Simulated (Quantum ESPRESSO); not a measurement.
# Atoms in ScB₂

ScB₂, hexagonal, space group P6/mmm (No. 191); a = 3.107 Å and c = 3.457 Å. The picture shows the structure after relaxing cell and atoms with PBEsol with D3(BJ) dispersion in Quantum ESPRESSO.

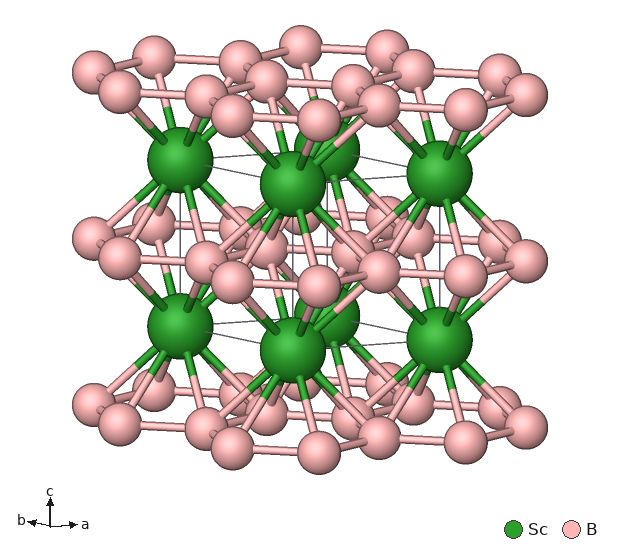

The frame is the conventional cell. Atoms beyond the cell are drawn where they complete the neighbours of those inside.

**How many B atoms surround each Sc, and how far away?** Twelve B, 2.49 Å away.

**And seen from B: to which atoms is it bound?** To three B and six Sc.

The run (Quantum ESPRESSO's pw.x, cell relaxation, PBEsol+D3(BJ), ScB2, 3 atoms, k-mesh 12×12×8, cutoff 1061.2 eV) took 50 s on 4 MPI ranks of Arm Neoverse V2, shared host.

[This study's Quantum ESPRESSO runs used version 7.5.]
